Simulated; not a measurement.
# F₂H₃OScSi: Born-Oppenheimer dynamics

What does F₂H₃OScSi do in its first 100 fs with a Nosé-Hoover thermostat, with the temperature set to 300 K?

Computed with an electronic-structure code, Gaussian basis. Level: PBE/6-31G*.

### Step 1. Structure used throughout

The geometry comes from an earlier relaxation with PBE0-D4 in a triple-zeta def2 set; it is a stationary point, not always the lowest conformer.

SMILES `[F][Sc]([F])[O][SiH3]`, 8 atoms, charge 0, spin multiplicity 1.

Atoms are counted from 1 here; the program's logs count them from 0.

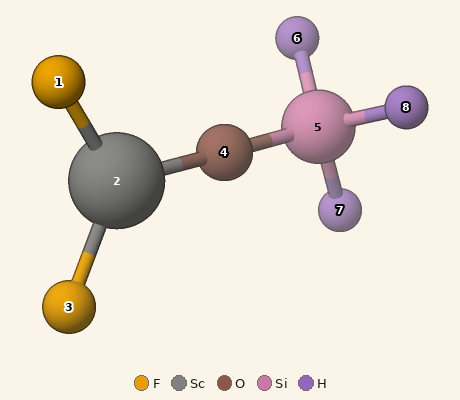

The structure; fluorine amber, scandium grey, oxygen brown, silicon pink, hydrogen purple; atoms are numbered from 1 in the order of the file.

### Step 2. Dynamics

in.yaml

```yaml
crystal:
  periodic: [false, false, false]
  atoms:
    - {symbol: F, position_ang: [1.614982, -1.057094, 2.653952]}
    - {symbol: Sc, position_ang: [1.248892, -1.232638, 0.856713]}
    - {symbol: F, position_ang: [2.067732, -2.563144, -0.120266]}
    - {symbol: O, position_ang: [0.045646, -0.054793, 0.022699]}
    - {symbol: Si, position_ang: [-0.999265, 0.982232, -0.687198]}
    - {symbol: H, position_ang: [-2.232219, 1.109479, 0.135409]}
    - {symbol: H, position_ang: [-1.376329, 0.492566, -2.040182]}
    - {symbol: H, position_ang: [-0.369438, 2.323382, -0.821137]}
basis:
  gaussian: {orbitals: "6-31G*"}
hamiltonian: {xc: {name: PBE}}
md: {timestep: 2 fs, n_steps: 50, ensemble: nvt_nose_hoover, temperature: 300, initial_velocities: maxwell_boltzmann, seed: 264}
```

Started as:

```bash
$ dft run in.yaml --threads 4 --pin off --events-out ev --progress --plain --max-ram 10444MiB
```

What it wrote:

```text
Functional definition: PBE
  name "PBE"
  cite "Perdew, Burke & Ernzerhof, Phys. Rev. Lett. 77, 3865 (1996) doi:10.1103/PhysRevLett.77.3865"
  parent pbe
  parameter kappa = 0.804
  parameter beta = 0.06672455060314922
  exchange = pbe_x(kappa = kappa, mu = beta*pi^2/3)
  correlation = pbe_c(beta = beta)
1152 factors; their error is unknown
mean field evaluation 1: about -36083.0494 eV, gradient 8.3e1 eV
mean field evaluation 2: about -35744.6323 eV, gradient 4.3e2 eV
mean field evaluation 4: about -36093.1313 eV, gradient 3.1e1 eV
mean field evaluation 8: about -36094.9868 eV, gradient 1.0e-1 eV
mean field evaluation 16: about -36094.9039 eV, gradient 3.0e-4 eV
mean field -36094.90385465 eV, -1326.4632506537 hartree, gradient 4.0e-5 eV, S^2 0.000000; 0 other end points of the search recorded, 0 dependent functions left out
the calculation of the forces begins
reference -36094.90392694 eV, -1326.4632533104 hartree; 32, 32 occupied and 74, 74 virtual orbitals, 1152 factors
md step     0: t =     0.00 fs  T =   300.0 K  F+E_penalty+E_count = -36094.90385465 eV  E_kin = 0.232668 eV  conserved = -36094.67118665 eV  (27 SCF iters)
these checks for a lower state are left out or cut short: starts, cluster_reference, orbital_swaps, neighbouring_geometries, increment
1152 factors; their error is unknown
mean field -36094.87118820 eV, -1326.4620501840 hartree, gradient 8.8e-5 eV, S^2 0.000000; 0 other end points of the search recorded, 0 dependent functions left out
the calculation of the forces begins
reference -36094.87126043 eV, -1326.4620528384 hartree; 32, 32 occupied and 74, 74 virtual orbitals, 1152 factors
md step     1: t =     2.00 fs  T =   266.0 K  F+E_penalty+E_count = -36094.87118820 eV  E_kin = 0.206323 eV  conserved = -36094.66486746 eV  (25 SCF iters)
these checks for a lower state are left out or cut short: starts, cluster_reference, orbital_swaps, neighbouring_geometries, increment
1152 factors; their error is unknown
mean field -36094.81208808 eV, -1326.4598782945 hartree, gradient 8.5e-5 eV, S^2 0.000000; 0 other end points of the search recorded, 0 dependent functions left out
the calculation of the forces begins
reference -36094.81216026 eV, -1326.4598809471 hartree; 32, 32 occupied and 74, 74 virtual orbitals, 1152 factors
md step     2: t =     4.00 fs  T =   197.6 K  F+E_penalty+E_count = -36094.81208808 eV  E_kin = 0.153244 eV  conserved = -36094.65886519 eV  (27 SCF iters)
[... from here on, the SCF cycles and remarks between the steps are left out ...]
md step     3: t =     6.00 fs  T =   201.3 K  F+E_penalty+E_count = -36094.81644290 eV  E_kin = 0.156139 eV  conserved = -36094.66038176 eV  (27 SCF iters)
md step     4: t =     8.00 fs  T =   247.9 K  F+E_penalty+E_count = -36094.86022717 eV  E_kin = 0.192248 eV  conserved = -36094.66816487 eV  (26 SCF iters)
md step     5: t =    10.00 fs  T =   217.8 K  F+E_penalty+E_count = -36094.83648359 eV  E_kin = 0.168881 eV  conserved = -36094.66792808 eV  (26 SCF iters)
md step     6: t =    12.00 fs  T =   153.8 K  F+E_penalty+E_count = -36094.77351860 eV  E_kin = 0.119297 eV  conserved = -36094.65469052 eV  (26 SCF iters)
md step     7: t =    14.00 fs  T =   207.2 K  F+E_penalty+E_count = -36094.82665342 eV  E_kin = 0.160669 eV  conserved = -36094.66664602 eV  (26 SCF iters)
md step     8: t =    16.00 fs  T =   244.4 K  F+E_penalty+E_count = -36094.85776872 eV  E_kin = 0.189521 eV  conserved = -36094.66919378 eV  (25 SCF iters)
md step     9: t =    18.00 fs  T =   192.6 K  F+E_penalty+E_count = -36094.80923195 eV  E_kin = 0.149334 eV  conserved = -36094.66114801 eV  (29 SCF iters)
md step    10: t =    20.00 fs  T =   168.9 K  F+E_penalty+E_count = -36094.78817867 eV  E_kin = 0.131020 eV  conserved = -36094.65870079 eV  (29 SCF iters)
md step    11: t =    22.00 fs  T =   219.9 K  F+E_penalty+E_count = -36094.83278065 eV  E_kin = 0.170517 eV  conserved = -36094.66417266 eV  (30 SCF iters)
md step    12: t =    24.00 fs  T =   247.2 K  F+E_penalty+E_count = -36094.86053657 eV  E_kin = 0.191725 eV  conserved = -36094.67120217 eV  (29 SCF iters)
md step    13: t =    26.00 fs  T =   172.2 K  F+E_penalty+E_count = -36094.79140627 eV  E_kin = 0.133531 eV  conserved = -36094.66072645 eV  (29 SCF iters)
md step    14: t =    28.00 fs  T =   148.1 K  F+E_penalty+E_count = -36094.77019545 eV  E_kin = 0.114898 eV  conserved = -36094.65854297 eV  (30 SCF iters)
md step    15: t =    30.00 fs  T =   200.4 K  F+E_penalty+E_count = -36094.82225577 eV  E_kin = 0.155420 eV  conserved = -36094.67056666 eV  (30 SCF iters)
md step    16: t =    32.00 fs  T =   167.8 K  F+E_penalty+E_count = -36094.79039774 eV  E_kin = 0.130145 eV  conserved = -36094.66453901 eV  (30 SCF iters)
md step    17: t =    34.00 fs  T =   106.6 K  F+E_penalty+E_count = -36094.73626282 eV  E_kin = 0.082686 eV  conserved = -36094.65831699 eV  (30 SCF iters)
md step    18: t =    36.00 fs  T =   126.3 K  F+E_penalty+E_count = -36094.75243879 eV  E_kin = 0.097950 eV  conserved = -36094.65966319 eV  (27 SCF iters)
md step    19: t =    38.00 fs  T =   200.9 K  F+E_penalty+E_count = -36094.81756929 eV  E_kin = 0.155829 eV  conserved = -36094.66758808 eV  (28 SCF iters)
md step    20: t =    40.00 fs  T =   204.0 K  F+E_penalty+E_count = -36094.82022221 eV  E_kin = 0.158184 eV  conserved = -36094.66876677 eV  (26 SCF iters)
md step    21: t =    42.00 fs  T =   156.3 K  F+E_penalty+E_count = -36094.76880916 eV  E_kin = 0.121249 eV  conserved = -36094.65511579 eV  (26 SCF iters)
md step    22: t =    44.00 fs  T =   214.8 K  F+E_penalty+E_count = -36094.82435020 eV  E_kin = 0.166575 eV  conserved = -36094.66624254 eV  (26 SCF iters)
md step    23: t =    46.00 fs  T =   256.3 K  F+E_penalty+E_count = -36094.85912654 eV  E_kin = 0.198786 eV  conserved = -36094.67001679 eV  (26 SCF iters)
md step    24: t =    48.00 fs  T =   192.6 K  F+E_penalty+E_count = -36094.80005630 eV  E_kin = 0.149394 eV  conserved = -36094.66152368 eV  (27 SCF iters)
md step    25: t =    50.00 fs  T =   145.0 K  F+E_penalty+E_count = -36094.75872542 eV  E_kin = 0.112471 eV  conserved = -36094.65805172 eV  (26 SCF iters)
md step    26: t =    52.00 fs  T =   179.3 K  F+E_penalty+E_count = -36094.78900585 eV  E_kin = 0.139042 eV  conserved = -36094.66272021 eV  (25 SCF iters)
md step    27: t =    54.00 fs  T =   209.4 K  F+E_penalty+E_count = -36094.81905087 eV  E_kin = 0.162424 eV  conserved = -36094.67059092 eV  (26 SCF iters)
md step    28: t =    56.00 fs  T =   139.0 K  F+E_penalty+E_count = -36094.75411305 eV  E_kin = 0.107820 eV  conserved = -36094.66138514 eV  (26 SCF iters)
md step    29: t =    58.00 fs  T =   111.9 K  F+E_penalty+E_count = -36094.72717438 eV  E_kin = 0.086809 eV  conserved = -36094.65631743 eV  (26 SCF iters)
md step    30: t =    60.00 fs  T =   182.9 K  F+E_penalty+E_count = -36094.79495304 eV  E_kin = 0.141825 eV  conserved = -36094.67015947 eV  (27 SCF iters)
md step    31: t =    62.00 fs  T =   174.6 K  F+E_penalty+E_count = -36094.78179553 eV  E_kin = 0.135375 eV  conserved = -36094.66481708 eV  (27 SCF iters)
md step    32: t =    64.00 fs  T =   124.3 K  F+E_penalty+E_count = -36094.73480941 eV  E_kin = 0.096369 eV  conserved = -36094.65802841 eV  (27 SCF iters)
md step    33: t =    66.00 fs  T =   148.7 K  F+E_penalty+E_count = -36094.75354186 eV  E_kin = 0.115300 eV  conserved = -36094.65897915 eV  (26 SCF iters)
md step    34: t =    68.00 fs  T =   230.4 K  F+E_penalty+E_count = -36094.82314508 eV  E_kin = 0.178665 eV  conserved = -36094.66688623 eV  (26 SCF iters)
md step    35: t =    70.00 fs  T =   240.3 K  F+E_penalty+E_count = -36094.83081858 eV  E_kin = 0.186399 eV  conserved = -36094.66895537 eV  (25 SCF iters)
md step    36: t =    72.00 fs  T =   185.5 K  F+E_penalty+E_count = -36094.77211273 eV  E_kin = 0.143834 eV  conserved = -36094.65478839 eV  (26 SCF iters)
md step    37: t =    74.00 fs  T =   229.1 K  F+E_penalty+E_count = -36094.81435673 eV  E_kin = 0.177648 eV  conserved = -36094.66520535 eV  (26 SCF iters)
md step    38: t =    76.00 fs  T =   260.5 K  F+E_penalty+E_count = -36094.84039786 eV  E_kin = 0.202015 eV  conserved = -36094.66928357 eV  (26 SCF iters)
md step    39: t =    78.00 fs  T =   188.4 K  F+E_penalty+E_count = -36094.77333309 eV  E_kin = 0.146112 eV  conserved = -36094.66037069 eV  (29 SCF iters)
md step    40: t =    80.00 fs  T =   137.9 K  F+E_penalty+E_count = -36094.72871683 eV  E_kin = 0.106930 eV  conserved = -36094.65662208 eV  (30 SCF iters)
md step    41: t =    82.00 fs  T =   181.5 K  F+E_penalty+E_count = -36094.76519424 eV  E_kin = 0.140756 eV  conserved = -36094.66099006 eV  (28 SCF iters)
md step    42: t =    84.00 fs  T =   237.9 K  F+E_penalty+E_count = -36094.81496375 eV  E_kin = 0.184481 eV  conserved = -36094.66935818 eV  (29 SCF iters)
md step    43: t =    86.00 fs  T =   198.1 K  F+E_penalty+E_count = -36094.77385053 eV  E_kin = 0.153649 eV  conserved = -36094.66154444 eV  (29 SCF iters)
md step    44: t =    88.00 fs  T =   192.7 K  F+E_penalty+E_count = -36094.76056198 eV  E_kin = 0.149459 eV  conserved = -36094.65471506 eV  (26 SCF iters)
md step    45: t =    90.00 fs  T =   287.2 K  F+E_penalty+E_count = -36094.84710235 eV  E_kin = 0.222779 eV  conserved = -36094.67078909 eV  (26 SCF iters)
md step    46: t =    92.00 fs  T =   280.5 K  F+E_penalty+E_count = -36094.83345574 eV  E_kin = 0.217581 eV  conserved = -36094.66575343 eV  (26 SCF iters)
md step    47: t =    94.00 fs  T =   198.1 K  F+E_penalty+E_count = -36094.75834480 eV  E_kin = 0.153624 eV  conserved = -36094.65750841 eV  (30 SCF iters)
md step    48: t =    96.00 fs  T =   179.5 K  F+E_penalty+E_count = -36094.74146487 eV  E_kin = 0.139240 eV  conserved = -36094.65735614 eV  (30 SCF iters)
md step    49: t =    98.00 fs  T =   229.3 K  F+E_penalty+E_count = -36094.78522214 eV  E_kin = 0.177845 eV  conserved = -36094.66510492 eV  (30 SCF iters)
these checks for a lower state are left out or cut short: starts, cluster_reference, orbital_swaps, neighbouring_geometries, increment
1152 factors; their error is unknown
mean field -36094.77537358 eV, -1326.4585290615 hartree, gradient 2.2e-5 eV, S^2 0.000000; 0 other end points of the search recorded, 0 dependent functions left out
the calculation of the forces begins
reference -36094.77544604 eV, -1326.4585317243 hartree; 32, 32 occupied and 74, 74 virtual orbitals, 1152 factors
1152 factors; their error is unknown
mean field evaluation 352: about -36094.8580 eV, gradient 1.2e-1 eV
mean field -36094.77537358 eV, -1326.4585290615 hartree, gradient 2.2e-5 eV, S^2 0.000000; 1 other end points of the search recorded, 0 dependent functions left out
the calculation of the forces begins
reference -36094.77544604 eV, -1326.4585317243 hartree; 32, 32 occupied and 74, 74 virtual orbitals, 1152 factors
md step    50: t =   100.00 fs  T =   214.5 K  F+E_penalty+E_count = -36094.77537358 eV  E_kin = 0.166374 eV  conserved = -36094.66959425 eV  (29 SCF iters)
Total energy: -36094.77544604 eV, -1326.4585317243 hartree
Atom 0 at     1.492344    -0.927064     2.594706 Å, force    -0.144444    -0.160066    -1.266101 eV/Å
Atom 1 at     1.283147    -1.242181     0.753913 Å, force    -0.494400     0.451569     0.613868 eV/Å
Atom 2 at     2.200214    -2.705660     0.126435 Å, force    -0.243736     0.346773     0.014418 eV/Å
Atom 3 at    -0.030290    -0.246347    -0.308259 Å, force     0.825827    -0.257570     0.569705 eV/Å
Atom 4 at    -1.017694     1.095286    -0.496856 Å, force     0.845625    -0.341155    -0.206091 eV/Å
Atom 5 at    -2.121944     0.973131     0.467292 Å, force    -0.436625     0.237634     0.447139 eV/Å
Atom 6 at    -1.628150     1.108191    -1.855699 Å, force    -0.054204     0.060174    -0.235891 eV/Å
Atom 7 at    -0.222467     2.395469    -0.336167 Å, force    -0.298043    -0.337359     0.062953 eV/Å
Dipole moment:     0.038684     0.148251    -0.083091 e Å
```

It took 38 s on 4 threads of INTEL XEON PLATINUM 8581C at 2.10GHz, shared host.

### Step 3. Frames and traces

Every 4 steps, with energies from the start:

```tsv
time (fs)	T (K)	potential (meV)	conserved (meV)	Si5–H6 (Å)
0.0	300	0.0	0.00	1.488
8.0	248	43.6	3.02	1.531
16.0	244	46.1	1.99	1.524
24.0	247	43.3	-0.01	1.492
32.0	168	113.5	6.65	1.562
40.0	204	83.6	2.42	1.458
48.0	193	103.8	9.66	1.588
56.0	139	149.7	9.80	1.426
64.0	124	169.0	13.16	1.605
72.0	185	131.7	16.40	1.412
80.0	138	175.1	14.56	1.614
88.0	193	143.3	16.47	1.413
96.0	180	162.4	13.83	1.613
```

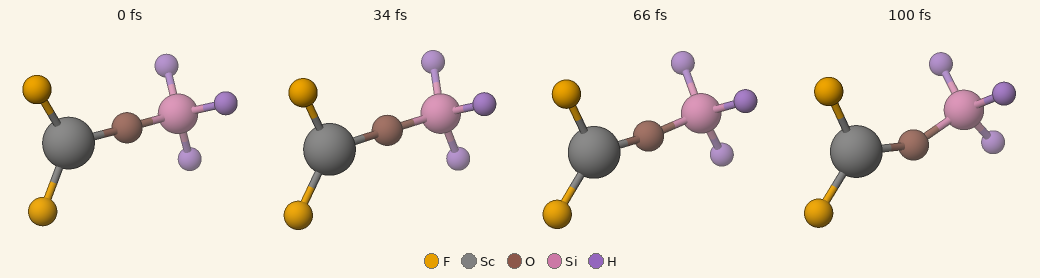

Four frames; sticks are those of the first frame.

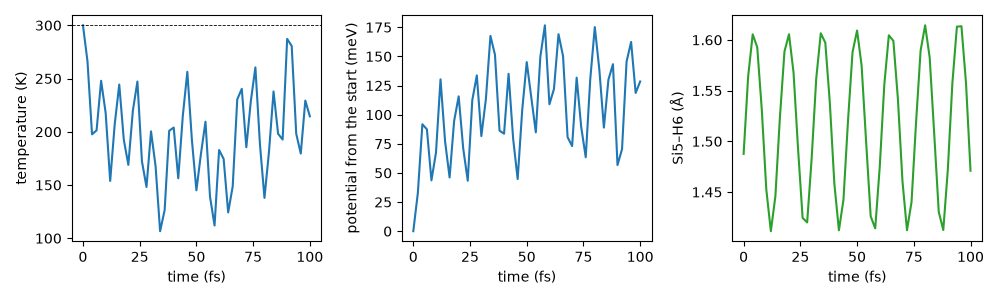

Temperature (the set value dashed), potential energy and the bond that swings most.

Positions (Å) and forces (eV/Å) at 100.0 fs:

```xyz
8

F     1.492   -0.927    2.595   -0.144   -0.160   -1.266
Sc    1.283   -1.242    0.754   -0.494    0.452    0.614
F     2.200   -2.706    0.126   -0.244    0.347    0.014
O    -0.030   -0.246   -0.308    0.826   -0.258    0.570
Si   -1.018    1.095   -0.497    0.846   -0.341   -0.206
H    -2.122    0.973    0.467   -0.437    0.238    0.447
H    -1.628    1.108   -1.856   -0.054    0.060   -0.236
H    -0.222    2.395   -0.336   -0.298   -0.337    0.063
```

### Step 4. Results

| quantity | value |
| --- | --- |
| length | 50 steps of 2.0 fs |
| temperature, first and last frame | 300, 215 K |
| temperature, second half | mean 196 K, from 112 to 287 K |
| swing of the potential | 177 meV |
| largest change of the conserved energy | 16.50 meV |
| range of Si5–H6 | 1.411 to 1.614 Å |

**Reading.** The temperature starts at 300 K and ranges from 107 to 300 K; in so small a system it swings widely. The conserved energy moves by 16.50 meV, 9.3 % of the potential's swing: the step is long for the fastest motion. Si5–H6 swings most, by 0.20 Å; no bond breaks. A run of 100 fs gives no averages.
